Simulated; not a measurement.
# N₂: zone-centre modes as displacements

N₂, tetragonal, space group P4₂/mnm (No. 136), a = 3.715 Å and c = 4.960 Å. Drawn are three of the zone-centre modes. The arrows give direction and relative size of each atom's displacement. Modes computed with LDA by linear response (a plane-wave cutoff of 420 eV and 10 × 10 × 8 k-points), at the computed lattice constants.

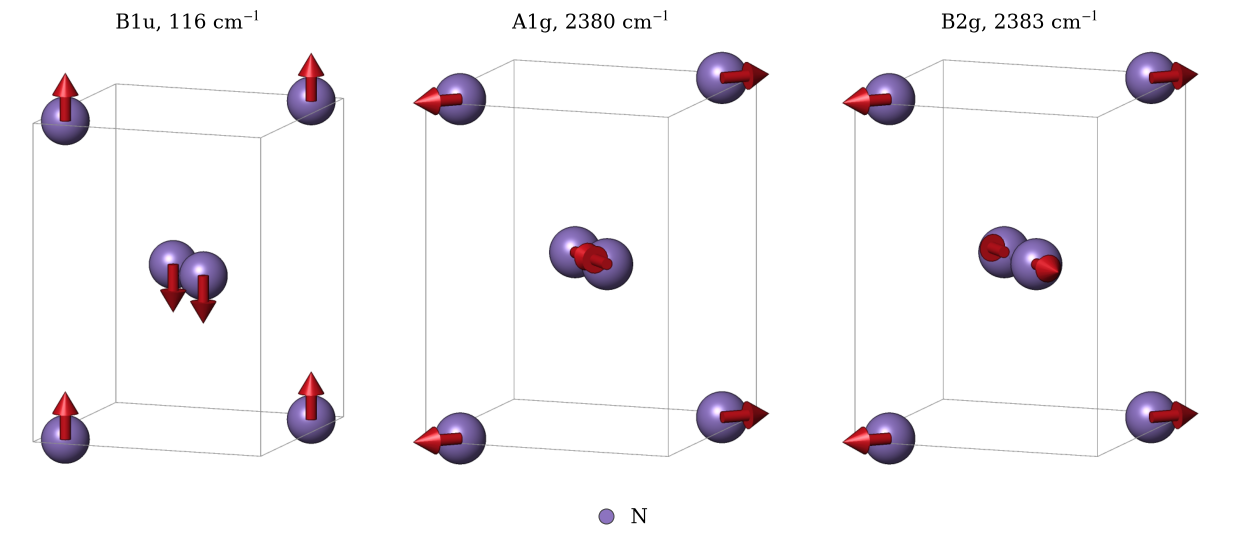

The B1u mode at 116 cm⁻¹. The A1g mode at 2380 cm⁻¹. The B2g mode at 2383 cm⁻¹.

The run says nothing on whether this crystal structure is the stable one.

The run (DFPT phonons, LDA, N, 4 atoms, k-mesh 10×10×8, cutoff 420 eV) took 28 s on 4 threads of Arm Neoverse N1, shared host.
